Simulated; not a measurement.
**The cluster C4K (doublet): one molecule under many settings**

How do the results and run time of the cluster C4K (doublet) respond when the settings are drawn wide?

Computed with an electronic-structure code, Gaussian basis. Level: the settings change from run to run.

### 1 The molecule

The structure was relaxed beforehand with r2SCAN-D4/def2-SVP.

5 atoms, charge 0, spin multiplicity 2.

Atoms are counted from 1 here; the program's logs count them from 0.

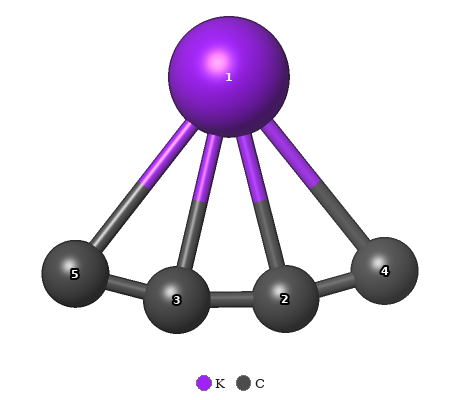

The geometry (potassium purple, carbon dark grey); atoms are numbered from 1 in the order of the file.

### 2 B2GP-PLYP/def2-SVP

This run has charge -1, multiplicity 1, high accuracy.

Contents of in.yaml:

```yaml
crystal:
  periodic: [false, false, false]
  atoms:
    - {symbol: K, position_ang: [-0.484835, 1.995522, 0.042167]}
    - {symbol: C, position_ang: [0.809717, -0.504241, 0.065966]}
    - {symbol: C, position_ang: [-0.492754, -0.819346, 0.006171]}
    - {symbol: C, position_ang: [1.939407, 0.112900, 0.027990]}
    - {symbol: C, position_ang: [-1.771525, -0.784845, -0.142294]}
basis:
  gaussian: {orbitals: def2-SVP}
total_charge: -1
hamiltonian: {xc: {name: B2GP-PLYP}}
accuracy: high
output: {forces: true}
```

Launch:

```sh
> dft run in.yaml --threads 2 --pin off --events-out ev --progress --plain --max-ram 4352MiB
```

The program printed, cut to the lines that bear on the results:

```text
Functional definition: B2GP-PLYP
  name "B2GP-PLYP"
  cite "Karton, Tarnopolsky, Lamère, Schatz & Martin, J. Phys. Chem. A 112, 12868 (2008) doi:10.1021/jp801805p"
  cite "Becke, Phys. Rev. A 38, 3098 (1988) doi:10.1103/PhysRevA.38.3098"
  cite "Lee, Yang & Parr, Phys. Rev. B 37, 785 (1988) doi:10.1103/PhysRevB.37.785"
[...]
1815 factors; integrals over basis functions are off by at most 4.0e-9 eV
[...]
mean field -20444.17093356 eV, -751.3094242517 hartree, gradient 3.5e-8 eV, S^2 0.000000; 0 other end points of the search recorded, 0 dependent functions left out
9 core orbitals not correlated: weight in the atoms' cores, before any rotation towards them, 1.000 or more for the frozen orbitals, at most 0.000 for the correlated occupied ones
reference -20444.17094954 eV, -751.3094248388 hartree; 13, 13 occupied and 58, 58 virtual orbitals, 1815 factors
second order -18.07526964 eV of doubles, -0.00000000 eV of singles
[...]
Total energy: -20450.67804661 eV, -751.5485562455 hartree
Atom 0 at    -0.484835     1.995522     0.042167 Å, force     0.224628    -0.918928    -0.049090 eV/Å
Atom 1 at     0.809717    -0.504241     0.065966 Å, force     3.844849     1.661310    -0.050373 eV/Å
Atom 2 at    -0.492754    -0.819346     0.006171 Å, force    -4.158400    -0.274932    -0.417408 eV/Å
Atom 3 at     1.939407     0.112900     0.027990 Å, force    -1.428270    -0.590045     0.190932 eV/Å
Atom 4 at    -1.771525    -0.784845    -0.142294 Å, force     1.517193     0.122595     0.325940 eV/Å
Dipole moment:    -0.611561     2.506066     0.111700 e Å
```

Wall time 13 s (2 threads of Arm Neoverse V2, shared host).

Largest force 4.189 eV/Å.

### 3 r2SCAN/def2-SVP

Options: charge -1, multiplicity 1, D4 dispersion.

Changes to in.yaml since step 2:

```diff
@@ -11,4 +11,3 @@
 total_charge: -1
-hamiltonian: {xc: {name: B2GP-PLYP}}
-accuracy: high
-output: {forces: true}
+hamiltonian: {xc: {name: r2SCAN}, dispersion: d4}
+scf: {omitted_lower_state_checks: [starts]}
```

The command is unchanged.

The program printed, cut to the lines that bear on the results:

```text
Functional definition: r2SCAN
  name "r2SCAN"
  cite "Furness, Kaplan, Ning, Perdew & Sun, J. Phys. Chem. Lett. 11, 8208 (2020) doi:10.1021/acs.jpclett.0c02405"
  cite "Furness, Kaplan, Ning, Perdew & Sun, J. Phys. Chem. Lett. 11, 9248 (2020) doi:10.1021/acs.jpclett.0c03077"
  parent r2scan
[...]
908 factors; their error is unknown
[...]
mean field -20459.60477506 eV, -751.8766074653 hartree, gradient 1.2e-5 eV, S^2 0.000000; 0 other end points of the search recorded, 0 dependent functions left out
reference -20459.60480883 eV, -751.8766087061 hartree; 22, 22 occupied and 58, 58 virtual orbitals, 908 factors
Total energy: -20459.63588237 eV, -751.8777506378 hartree
Checks for a lower state left out: starts
```

It took 2.1 s on 2 threads of Arm Neoverse V2, shared host.

### 4 wB97X-V/pcseg-2

Set apart from the defaults: atoms shaken by 0.08 Å.

Contents of in.yaml:

```yaml
crystal:
  periodic: [false, false, false]
  atoms:
    - {symbol: K, position_ang: [-0.408792, 1.979117, 0.013303]}
    - {symbol: C, position_ang: [0.890803, -0.580581, -0.155461]}
    - {symbol: C, position_ang: [-0.468212, -0.883294, 0.092860]}
    - {symbol: C, position_ang: [1.822025, 0.063168, -0.176453]}
    - {symbol: C, position_ang: [-1.654681, -0.726720, -0.235914]}
basis:
  gaussian: {orbitals: pcseg-2}
magnetization: {spin_polarized: true, initial_magnetization: 1}
hamiltonian: {xc: {name: wB97X-V}}
output: {forces: true}
```

Same command.

The program printed, cut to the lines that bear on the results:

```text
Functional definition: wB97X-V
  name "wB97X-V"
  cite "Mardirossian & Head-Gordon, Phys. Chem. Chem. Phys. 16, 9904 (2014) doi:10.1039/C3CP54374A"
  cite "Becke, J. Chem. Phys. 107, 8554 (1997) doi:10.1063/1.475007"
  cite "Vydrov & Van Voorhis, J. Chem. Phys. 133, 244103 (2010) doi:10.1063/1.3521275"
[...]
      + integral(e_c_pw_opposite_spin*poly(b97_u_opposite, cos0, cos1)) + vv10(b, c)
1018 factors; their error is unknown
246 factors; integrals over basis functions are off by at most 3.0e-5 eV
[...]
mean field -20463.35290903 eV, -752.0143488482 hartree, gradient 9.3e-6 eV, S^2 0.772154; 6 other end points of the search recorded, 0 dependent functions left out
[...]
reference -20463.35290654 eV, -752.0143487565 hartree; 22, 21 occupied and 131, 132 virtual orbitals, 1018 factors
Total energy: -20463.35290654 eV, -752.0143487565 hartree
Atom 0 at    -0.408792     1.979117     0.013303 Å, force     0.126885    -0.149307    -0.038695 eV/Å
Atom 1 at     0.890803    -0.580581    -0.155461 Å, force   -14.648958    -8.498726     1.692451 eV/Å
Atom 2 at    -0.468212    -0.883294     0.092860 Å, force     4.577801     0.173396    -0.954004 eV/Å
Atom 3 at     1.822025     0.063168    -0.176453 Å, force    12.318936     8.292339    -0.586006 eV/Å
Atom 4 at    -1.654681    -0.726720    -0.235914 Å, force    -2.374664     0.182299    -0.113746 eV/Å
Dipole moment:    -0.583439     1.698542     0.268222 e Å
```

Wall time 49 s (2 threads of Arm Neoverse V2, shared host); peak memory 0.78 GiB.

Largest force 17.020 eV/Å, dipole 8.72 D, ⟨S²⟩ 0.772.

### 5 SPW92/ANO-RCC-VTZP

This run has density fitting with def2-universal-jkfit.

Contents of in.yaml:

```yaml
crystal:
  periodic: [false, false, false]
  atoms:
    - {symbol: K, position_ang: [-0.484835, 1.995522, 0.042167]}
    - {symbol: C, position_ang: [0.809717, -0.504241, 0.065966]}
    - {symbol: C, position_ang: [-0.492754, -0.819346, 0.006171]}
    - {symbol: C, position_ang: [1.939407, 0.112900, 0.027990]}
    - {symbol: C, position_ang: [-1.771525, -0.784845, -0.142294]}
basis:
  gaussian: {orbitals: ANO-RCC-VTZP, fitting: {mean_field: def2-universal-jkfit}}
magnetization: {spin_polarized: true, initial_magnetization: 1}
hamiltonian: {xc: {name: SPW92}}
scf: {omitted_lower_state_checks: [starts]}
```

The command is unchanged.

The program printed:

```text
Functional definition: SPW92
  name "SPW92"
  cite "Dirac, Proc. Camb. Phil. Soc. 26, 376 (1930) doi:10.1017/S0305004100016108"
  cite "Slater, Phys. Rev. 81, 385 (1951) doi:10.1103/PhysRev.81.385"
  cite "Perdew & Wang, Phys. Rev. B 45, 13244 (1992) doi:10.1103/PhysRevB.45.13244"
  exchange = slater_x
  correlation = pw_c
these checks for a lower state are left out or cut short: starts
460 factors; integrals over basis functions are off by at most 3.7e-1 eV
mean field evaluation 1: about -20438.9191 eV, gradient 3.8e1 eV
mean field evaluation 2: about -20426.5566 eV, gradient 5.7e1 eV
mean field evaluation 4: about -20446.3679 eV, gradient 6.0e0 eV
mean field evaluation 8: about -20446.5611 eV, gradient 2.1e-1 eV
mean field evaluation 16: about -20446.5635 eV, gradient 2.9e-3 eV
mean field -20446.56348509 eV, -751.3973488986 hartree, gradient 4.5e-6 eV, S^2 0.752900; 0 other end points of the search recorded, 0 dependent functions left out
reference -20446.56355552 eV, -751.3973514870 hartree; 22, 21 occupied and 136, 137 virtual orbitals, 460 factors
Total energy: -20446.56355552 eV, -751.3973514870 hartree
Relativity: scalar
Checks for a lower state left out: starts
```

It took 3.6 s on 2 threads of Arm Neoverse V2, shared host.

⟨S²⟩ 0.753.

### 6 The runs in one table

| level | charge | multiplicity | geometry | functions | energy (eV) | time |
| --- | --- | --- | --- | --- | --- | --- |
| B2GP-PLYP/def2-SVP | -1 | 1 | relaxed | 80 | -20450.678 | 13 s |
| r2SCAN/def2-SVP | -1 | 1 | relaxed | 80 | -20459.636 | 2.1 s |
| wB97X-V/pcseg-2 | 0 | 2 | shaken | 153 | -20463.353 | 49 s |
| SPW92/ANO-RCC-VTZP | 0 | 2 | relaxed | 158 | -20446.564 | 3.6 s |

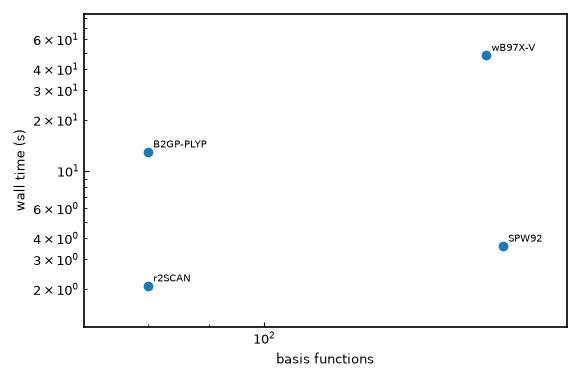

Wall time against the number of basis functions (shared host).

### 7 Summary of results

```
quantity                   value
    runs                       4
quickest  r2SCAN/def2-SVP, 2.1 s
 slowest   wB97X-V/pcseg-2, 49 s
```

The runs differ in state or geometry as well as level, so their energies can't be set against each other. Run time spans a factor of 23, from r2SCAN/def2-SVP to wB97X-V/pcseg-2. The jobs differ in tasks and options as well as level.
